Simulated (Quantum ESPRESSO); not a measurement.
# The band structure of BeTe

BeTe in the cubic space group F4̄3m; a = 5.540 Å. The bands below were computed with PBE in Quantum ESPRESSO (a plane-wave cutoff of 1197 eV). Dots are the computed points. Zero is the top of the valence band.

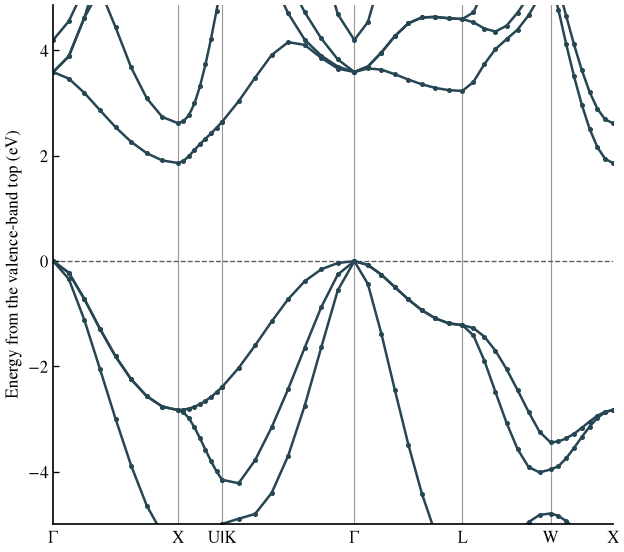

On the lines shown, the highest filled state is at Γ, the lowest empty one at X. That makes an indirect gap of 1.86 eV. Vertical transitions start at 3.59 eV, at Γ. Gaps from PBE tend to fall short of measured ones, often by a third or more. Spin–orbit coupling is left out; with Te in the crystal it would split and shift some of these bands, gaps included.

| point | highest filled (eV) | lowest empty (eV) | difference (eV) |
| --- | --- | --- | --- |
| Γ | 0.00 | 3.59 | 3.59 |
| X | −2.83 | 1.86 | 4.69 |
| U | −2.39 | 2.64 | 5.03 |
| K | −2.39 | 2.64 | 5.03 |
| L | −1.21 | 3.23 | 4.45 |
| W | −3.44 | 5.33 | 8.77 |

Some of these levels lie outside the frame of the plot.

Wall times in the study that this comes from, which may hold more runs than are used here (Quantum ESPRESSO's pw.x, PBE, BeTe, 2 atoms, cutoff 88 Ry), all on 4 MPI ranks of Arm Neoverse V1, shared host:

| run | k-mesh | wall time |
| --- | --- | --- |
| SCF | 6×6×6 | 6.7 s |
| bands at fixed density | – | 5.3 s |

Each time is that of one step. Some steps read the files of earlier runs, which need not all be listed here.

[This study's Quantum ESPRESSO runs used version 7.5.]
